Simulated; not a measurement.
**Run report: SiPH7O, geometry relaxation**

SiPH7O, computed with RKS PBE0-D4/def2-TZVP.

Figures and captions count atoms from 1; the log counts them from 0 in places.

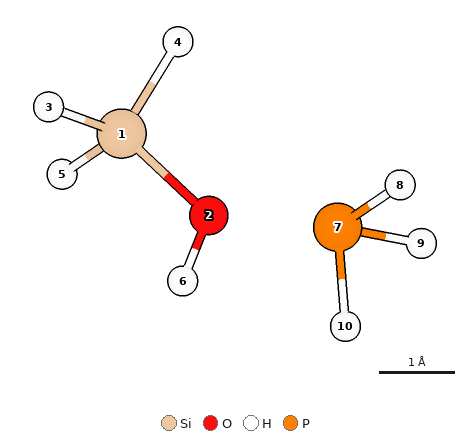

**Figure 1.** The input geometry (ball-and-stick view, seen at a tilt; atoms are numbered from 1 in the order of the input). Bond lengths as drawn: H–O 0.97 Å, H–P 1.44 Å, H–Si 1.50 to 1.51 Å and O–Si 1.69 Å.

## Results in brief

| quantity | value |
| --- | --- |
| outcome | converged |
| total energy | −19320.3463 eV |
| mean-field energy | −19320.2106 eV |
| dispersion energy | −0.1357 eV |
| SCF solution under orbital rotations | stable |
| largest force (length of the vector) at the end | 0.004 eV/Å |
| dipole moment | 1.40 D |
| hardware | 4 threads of Arm Neoverse V2, 23 GiB of memory available, shared host |
| wall time | 24 s (CPU time 86 s) |
| peak memory | 0.29 GiB |

## The input
```yaml
crystal:
  periodic: [false, false, false]
  atoms:
    - {symbol: Si, position_ang: [0.277135, 0.337638, -1.726303]}
    - {symbol: O, position_ang: [-1.041962, 0.061186, -0.707195]}
    - {symbol: H, position_ang: [-0.175310, 0.649734, -3.132909]}
    - {symbol: H, position_ang: [0.989030, 1.526770, -1.160810]}
    - {symbol: H, position_ang: [1.206412, -0.847986, -1.797317]}
    - {symbol: H, position_ang: [-1.563731, -0.730242, -0.924774]}
    - {symbol: P, position_ang: [0.486102, -0.304896, 1.934204]}
    - {symbol: H, position_ang: [-0.331331, 0.866381, 2.094371]}
    - {symbol: H, position_ang: [0.792964, -0.368235, 3.344409]}
    - {symbol: H, position_ang: [-0.639309, -1.190250, 2.076324]}
basis:
  gaussian: {orbitals: def2-TZVP}
hamiltonian: {xc: pbe0, dispersion: d4}
relax: {f_tol: 0.005, max_steps: 200}
```

Launch command:
```bash
dft run in.yaml --threads 4 --pin off --events-out ev --progress --plain --max-ram 9574MiB
```

## Log
```
Functional definition: PBE0
  name "PBE0"
  cite "Adamo & Barone, J. Chem. Phys. 110, 6158 (1999) doi:10.1063/1.478522"
  cite "Perdew, Burke & Ernzerhof, Phys. Rev. Lett. 77, 3865 (1996) doi:10.1103/PhysRevLett.77.3865"
  parent pbe
  parameter a = 0.25
  parameter kappa = 0.804
  parameter beta = 0.06672455060314922
  exchange = (1 - a)*pbe_x(kappa = kappa, mu = beta*pi^2/3) + a*exact_x
  correlation = pbe_c(beta = beta)
1009 factors; their error is unknown
mean field evaluation 1: about -19315.9209 eV, gradient 5.0e1 eV
mean field evaluation 2: about -19307.4702 eV, gradient 8.4e1 eV
mean field evaluation 4: about -19320.0987 eV, gradient 1.8e0 eV
mean field evaluation 8: about -19320.1055 eV, gradient 7.0e-2 eV
mean field evaluation 16: about -19320.1506 eV, gradient 1.7e-5 eV
mean field -19320.15056849 eV, -710.0024377237 hartree, gradient 1.7e-5 eV, S^2 0.000000; 0 other end points of the search recorded, 0 dependent functions left out
the calculation of the forces begins
reference -19320.15060403 eV, -710.0024390297 hartree; 22, 22 occupied and 125, 125 virtual orbitals, 1009 factors
relax step   1: F+E_penalty+E_count = -19320.28872038 eV  Δ(F+E_penalty+E_count) = +0.000e0 eV  max|allowed force component| = 8.261e-1 eV/Å  Δτ_max = 0.0000 Å  (26 SCF iters, accepted)
these checks for a lower state are left out or cut short: starts, cluster_reference, orbital_swaps, neighbouring_geometries, increment
1009 factors; their error is unknown
mean field -19320.20017306 eV, -710.0042606580 hartree, gradient 9.3e-6 eV, S^2 0.000000; 0 other end points of the search recorded, 0 dependent functions left out
[... from here on the field's lines of each further geometry are left out, up to the last ...]
relax step   2: F+E_penalty+E_count = -19320.33258122 eV  Δ(F+E_penalty+E_count) = -4.386e-2 eV  max|allowed force component| = 4.731e-1 eV/Å  Δτ_max = 0.1319 Å  (28 SCF iters, accepted)
relax step   3: F+E_penalty+E_count = -19320.34261626 eV  Δ(F+E_penalty+E_count) = -1.004e-2 eV  max|allowed force component| = 1.617e-1 eV/Å  Δτ_max = 0.0433 Å  (29 SCF iters, accepted)
relax step   4: F+E_penalty+E_count = -19320.34425468 eV  Δ(F+E_penalty+E_count) = -1.638e-3 eV  max|allowed force component| = 6.287e-2 eV/Å  Δτ_max = 0.0208 Å  (29 SCF iters, accepted)
relax step   5: F+E_penalty+E_count = -19320.34430006 eV  Δ(F+E_penalty+E_count) = -4.538e-5 eV  max|allowed force component| = 9.911e-2 eV/Å  Δτ_max = 0.0506 Å  (28 SCF iters, accepted)
relax step   6: F+E_penalty+E_count = -19320.34570114 eV  Δ(F+E_penalty+E_count) = -1.401e-3 eV  max|allowed force component| = 5.387e-2 eV/Å  Δτ_max = 0.0393 Å  (29 SCF iters, accepted)
relax step   7: F+E_penalty+E_count = -19320.34568262 eV  Δ(F+E_penalty+E_count) = +1.852e-5 eV  max|allowed force component| = 6.537e-2 eV/Å  Δτ_max = 0.0289 Å  (29 SCF iters, rejected (line search))
relax step   8: F+E_penalty+E_count = -19320.34576070 eV  Δ(F+E_penalty+E_count) = -5.956e-5 eV  max|allowed force component| = 2.670e-2 eV/Å  Δτ_max = 0.0139 Å  (29 SCF iters, accepted)
relax step   9: F+E_penalty+E_count = -19320.34606900 eV  Δ(F+E_penalty+E_count) = -3.083e-4 eV  max|allowed force component| = 7.387e-3 eV/Å  Δτ_max = 0.0230 Å  (28 SCF iters, accepted)
relax step  10: F+E_penalty+E_count = -19320.34613471 eV  Δ(F+E_penalty+E_count) = -6.571e-5 eV  max|allowed force component| = 3.256e-3 eV/Å  Δτ_max = 0.0119 Å  (29 SCF iters, accepted)
relax step  11: F+E_penalty+E_count = -19320.34619370 eV  Δ(F+E_penalty+E_count) = -5.900e-5 eV  max|allowed force component| = 1.324e-2 eV/Å  Δτ_max = 0.0275 Å  (27 SCF iters, accepted)
relax step  12: F+E_penalty+E_count = -19320.34621381 eV  Δ(F+E_penalty+E_count) = -2.011e-5 eV  max|allowed force component| = 1.181e-2 eV/Å  Δτ_max = 0.0078 Å  (23 SCF iters, accepted)
relax step  13: F+E_penalty+E_count = -19320.34623712 eV  Δ(F+E_penalty+E_count) = -2.331e-5 eV  max|allowed force component| = 6.347e-3 eV/Å  Δτ_max = 0.0152 Å  (28 SCF iters, accepted)
relax step  14: F+E_penalty+E_count = -19320.34625661 eV  Δ(F+E_penalty+E_count) = -1.949e-5 eV  max|allowed force component| = 5.541e-3 eV/Å  Δτ_max = 0.0191 Å  (29 SCF iters, accepted)
relax step  15: F+E_penalty+E_count = -19320.34626724 eV  Δ(F+E_penalty+E_count) = -1.064e-5 eV  max|allowed force component| = 1.371e-2 eV/Å  Δτ_max = 0.0176 Å  (29 SCF iters, accepted)
relax step  16: F+E_penalty+E_count = -19320.34627341 eV  Δ(F+E_penalty+E_count) = -6.164e-6 eV  max|allowed force component| = 1.001e-2 eV/Å  Δτ_max = 0.0040 Å  (21 SCF iters, accepted)
the calculation of the forces begins
reference -19320.21057784 eV, -710.0046430267 hartree; 22, 22 occupied and 125, 125 virtual orbitals, 1009 factors
relax step  17: F+E_penalty+E_count = -19320.34627914 eV  Δ(F+E_penalty+E_count) = -5.737e-6 eV  max|allowed force component| = 3.285e-3 eV/Å  Δτ_max = 0.0039 Å  (22 SCF iters, accepted)
1009 factors; their error is unknown
mean field evaluation 128: about -19320.2105 eV, gradient 1.3e-5 eV
```

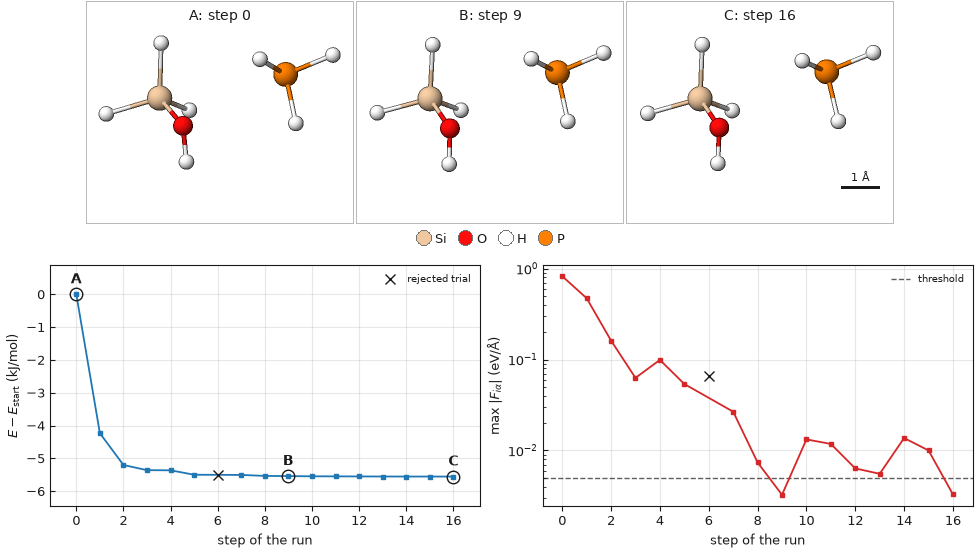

**Figure 2.** Frames of the relaxation (ball-and-stick view, seen at a tilt) above the curves, on which the letters mark them (the first geometry is step 0 here and step 1 in the log).

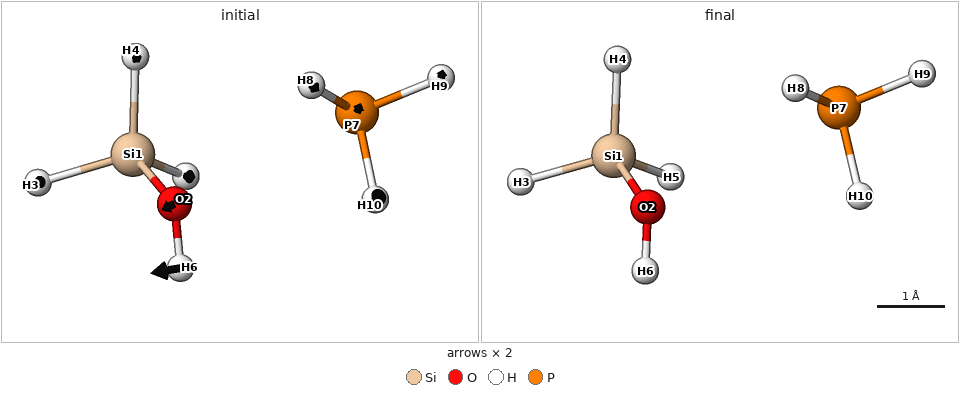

**Figure 3.** Before (left) and after (right) the relaxation, at one scale (ball-and-stick view, seen at a tilt). The black arrows give the displacements, magnified 2 times. After 16 geometry steps the energy has fallen by 5.55 kJ/mol. Largest force component: 0.83 eV/Å at the start, 0.0033 eV/Å at the end. The line search rejected the trial step at point 6 (counted from 0) and went back. The largest move after the best rigid fit is that of H6, 0.24 Å. Largest moves by element: H 0.24 Å, O 0.11 Å, P 0.08 Å, Si 0.02 Å. Among the contacts that change: Si1–O2 1.690 → 1.653 Å, P7–H10 1.439 → 1.418 Å, Si1–H3 1.510 → 1.490 Å, Si1–H4 1.497 → 1.479 Å. Among the angles that change: Si1–O2–H6 114.6° → 117.3°. (Atoms are counted from 1 in the order of the input.)

```
mean field -19320.21054225 eV, -710.0046417185 hartree, gradient 1.3e-5 eV, S^2 0.000000; 1 other end points of the search recorded, 0 dependent functions left out
the calculation of the forces begins
reference -19320.21057784 eV, -710.0046430267 hartree; 22, 22 occupied and 125, 125 virtual orbitals, 1009 factors
Total energy: -19320.34631474 eV, -710.0096312656 hartree
Atom 0 at     0.264992     0.320997    -1.717624 Å, force    -0.001506     0.000668     0.001909 eV/Å
Atom 1 at    -1.091345     0.070967    -0.806896 Å, force     0.002291    -0.001216    -0.003285 eV/Å
Atom 2 at    -0.098028     0.604377    -3.134550 Å, force    -0.000397    -0.000661     0.000271 eV/Å
Atom 3 at     0.944797     1.495489    -1.128539 Å, force    -0.000094    -0.000198     0.000134 eV/Å
Atom 4 at     1.168661    -0.859866    -1.701767 Å, force    -0.000437     0.000247     0.000118 eV/Å
Atom 5 at    -1.691878    -0.618078    -1.093231 Å, force    -0.000006     0.001216     0.000769 eV/Å
Atom 6 at     0.527501    -0.261145     1.984015 Å, force    -0.003019    -0.000590     0.002212 eV/Å
Atom 7 at    -0.373606     0.820076     2.150902 Å, force     0.001569    -0.002913     0.000039 eV/Å
Atom 8 at     0.842294    -0.331674     3.368189 Å, force    -0.000103     0.000736    -0.001372 eV/Å
Atom 9 at    -0.493387    -1.241042     2.079502 Å, force     0.001702     0.002711    -0.000794 eV/Å
Dipole moment:    -0.200268    -0.195471    -0.078507 e Å
```

## Trajectory as extended XYZ (Å, eV, eV/Å), 10 of the 17 frames kept, from step=1 to step=17
```
10
Properties=species:S:1:pos:R:3:forces:R:3 step=1 energy=-19320.28872
Si    0.2771    0.3376   -1.7263   -0.3910  -0.0337   0.2911
O    -1.0420    0.0612   -0.7072    0.3873  -0.4408  -0.8261
H    -0.1753    0.6497   -3.1329    0.0578  -0.0942   0.3596
H     0.9890    1.5268   -1.1608   -0.1635  -0.2635  -0.0931
H     1.2064   -0.8480   -1.7973   -0.2683   0.2700   0.0651
H    -1.5637   -0.7302   -0.9248    0.3402   0.5645   0.1545
P     0.4861   -0.3049    1.9342   -0.4968   0.0725   0.6209
H    -0.3313    0.8664    2.0944    0.2527  -0.3129  -0.0777
H     0.7930   -0.3682    3.3444   -0.0531   0.0104  -0.4216
H    -0.6393   -1.1903    2.0763    0.3346   0.2278  -0.0727
10
Properties=species:S:1:pos:R:3:forces:R:3 step=3 energy=-19320.34262
Si    0.2663    0.3376   -1.7481   -0.1537  -0.0107   0.1617
O    -1.0565    0.0491   -0.7885    0.1516   0.0025  -0.1415
H    -0.1591    0.6480   -3.1386    0.0123   0.0103  -0.0457
H     0.9554    1.5024   -1.1553    0.0178   0.0344   0.0040
H     1.1737   -0.8368   -1.7860    0.0341  -0.0282  -0.0174
H    -1.5851   -0.7090   -1.0409   -0.0726  -0.0093   0.0411
P     0.5030   -0.3014    2.0050    0.0324  -0.0018  -0.0209
H    -0.2987    0.8578    2.1418   -0.0144   0.0208  -0.0066
H     0.8019   -0.3648    3.3918    0.0096  -0.0024   0.0292
H    -0.6009   -1.1828    2.1188   -0.0170  -0.0157  -0.0040
10
Properties=species:S:1:pos:R:3:forces:R:3 step=5 energy=-19320.34430
Si    0.2656    0.3350   -1.7324   -0.0558  -0.0843  -0.0246
O    -1.0741    0.0532   -0.8086    0.0203   0.0991   0.0886
H    -0.1221    0.6314   -3.1402    0.0201   0.0074   0.0034
H     0.9405    1.5103   -1.1382   -0.0145  -0.0064   0.0053
H     1.1783   -0.8398   -1.7414    0.0101   0.0203  -0.0056
H    -1.6379   -0.6895   -1.0209    0.0155  -0.0375  -0.0677
P     0.5175   -0.2938    1.9885    0.0114   0.0046  -0.0028
H    -0.3062    0.8508    2.1276   -0.0032   0.0062  -0.0022
H     0.8106   -0.3621    3.3774    0.0004  -0.0017   0.0035
H    -0.5722   -1.1954    2.0880   -0.0044  -0.0077   0.0020
10
Properties=species:S:1:pos:R:3:forces:R:3 step=6 energy=-19320.34570
Si    0.2585    0.3281   -1.7295    0.0506   0.0323  -0.0098
O    -1.0823    0.0450   -0.8082   -0.0495  -0.0539   0.0014
H    -0.1193    0.6442   -3.1360    0.0009  -0.0146   0.0106
H     0.9324    1.4960   -1.1196   -0.0067   0.0014  -0.0031
H     1.1788   -0.8405   -1.7465   -0.0176  -0.0036  -0.0071
H    -1.6432   -0.6906   -1.0598    0.0215   0.0388   0.0084
P     0.5246   -0.2935    1.9946   -0.0014  -0.0004   0.0044
H    -0.2938    0.8567    2.1236   -0.0003  -0.0054  -0.0008
H     0.8134   -0.3549    3.3850    0.0005   0.0017  -0.0048
H    -0.5693   -1.1905    2.0963    0.0021   0.0037   0.0006
10
Properties=species:S:1:pos:R:3:forces:R:3 step=8 energy=-19320.34576
Si    0.2614    0.3308   -1.7250   -0.0155  -0.0267  -0.0182
O    -1.0803    0.0413   -0.8050   -0.0111  -0.0124  -0.0019
H    -0.1195    0.6367   -3.1321   -0.0014   0.0195  -0.0020
H     0.9302    1.5011   -1.1158    0.0071  -0.0016  -0.0016
H     1.1747   -0.8423   -1.7502    0.0179   0.0058   0.0165
H    -1.6450   -0.6852   -1.0725    0.0021   0.0157   0.0075
P     0.5256   -0.2947    1.9946   -0.0037   0.0006  -0.0022
H    -0.2934    0.8547    2.1221   -0.0005   0.0045  -0.0019
H     0.8154   -0.3522    3.3846    0.0030  -0.0005   0.0029
H    -0.5690   -1.1901    2.0993    0.0021  -0.0050   0.0008
10
Properties=species:S:1:pos:R:3:forces:R:3 step=10 energy=-19320.34613
Si    0.2617    0.3256   -1.7202    0.0001   0.0010  -0.0002
O    -1.0857    0.0393   -0.8076   -0.0020  -0.0009   0.0007
H    -0.1118    0.6366   -3.1284    0.0007  -0.0003  -0.0014
H     0.9298    1.4952   -1.1082    0.0004   0.0008   0.0007
H     1.1798   -0.8439   -1.7349    0.0008  -0.0016   0.0001
H    -1.6675   -0.6666   -1.0914   -0.0005   0.0014  -0.0001
P     0.5254   -0.2919    1.9884   -0.0001   0.0006   0.0033
H    -0.3067    0.8480    2.1190   -0.0005  -0.0015  -0.0002
H     0.8304   -0.3401    3.3758    0.0005   0.0008  -0.0025
H    -0.5555   -1.2020    2.1076    0.0007  -0.0003  -0.0003
10
Properties=species:S:1:pos:R:3:forces:R:3 step=12 energy=-19320.34621
Si    0.2628    0.3228   -1.7154   -0.0030   0.0006  -0.0002
O    -1.0926    0.0479   -0.8109   -0.0017  -0.0019  -0.0002
H    -0.1006    0.6288   -3.1275    0.0011  -0.0005  -0.0007
H     0.9330    1.4917   -1.1045    0.0016   0.0018   0.0000
H     1.1750   -0.8513   -1.7187    0.0004  -0.0015  -0.0005
H    -1.6856   -0.6440   -1.1058    0.0019   0.0016   0.0010
P     0.5271   -0.2834    1.9833   -0.0118  -0.0003   0.0062
H    -0.3323    0.8354    2.1225    0.0044  -0.0061  -0.0001
H     0.8436   -0.3271    3.3682    0.0008   0.0011  -0.0028
H    -0.5302   -1.2207    2.1089    0.0063   0.0052  -0.0028
10
Properties=species:S:1:pos:R:3:forces:R:3 step=13 energy=-19320.34624
Si    0.2633    0.3226   -1.7167   -0.0010  -0.0007   0.0014
O    -1.0932    0.0536   -0.8119    0.0033   0.0036   0.0008
H    -0.0985    0.6243   -3.1301    0.0006   0.0002   0.0008
H     0.9361    1.4920   -1.1094    0.0004  -0.0013  -0.0017
H     1.1724   -0.8543   -1.7157    0.0000   0.0016   0.0000
H    -1.6880   -0.6370   -1.1059   -0.0031  -0.0034  -0.0009
P     0.5264   -0.2786    1.9841   -0.0063   0.0016   0.0003
H    -0.3441    0.8303    2.1307    0.0024  -0.0022  -0.0008
H     0.8463   -0.3257    3.3680    0.0010  -0.0006   0.0017
H    -0.5208   -1.2271    2.1070    0.0029   0.0014  -0.0016
10
Properties=species:S:1:pos:R:3:forces:R:3 step=15 energy=-19320.34627
Si    0.2646    0.3210   -1.7174   -0.0003   0.0006   0.0036
O    -1.0936    0.0691   -0.8099    0.0046   0.0002  -0.0033
H    -0.0957    0.6095   -3.1341    0.0004  -0.0011   0.0014
H     0.9446    1.4928   -1.1231   -0.0011  -0.0014  -0.0014
H     1.1670   -0.8611   -1.7036   -0.0012   0.0021  -0.0009
H    -1.6931   -0.6195   -1.0991   -0.0024  -0.0004   0.0009
P     0.5273   -0.2629    1.9837   -0.0137   0.0027   0.0014
H    -0.3731    0.8195    2.1491    0.0064  -0.0059  -0.0024
H     0.8464   -0.3268    3.3671    0.0010  -0.0013   0.0018
H    -0.4944   -1.2415    2.0873    0.0063   0.0046  -0.0012
10
Properties=species:S:1:pos:R:3:forces:R:3 step=17 energy=-19320.34628
Si    0.2650    0.3210   -1.7176   -0.0015   0.0007   0.0019
O    -1.0913    0.0710   -0.8069    0.0023  -0.0012  -0.0033
H    -0.0980    0.6044   -3.1345   -0.0004  -0.0007   0.0003
H     0.9448    1.4955   -1.1285   -0.0001  -0.0002   0.0001
H     1.1687   -0.8599   -1.7018   -0.0004   0.0002   0.0001
H    -1.6919   -0.6181   -1.0932    0.0000   0.0012   0.0008
P     0.5275   -0.2611    1.9840   -0.0030  -0.0006   0.0022
H    -0.3736    0.8201    2.1509    0.0016  -0.0029   0.0000
H     0.8423   -0.3317    3.3682   -0.0001   0.0007  -0.0014
H    -0.4934   -1.2410    2.0795    0.0017   0.0027  -0.0008
```
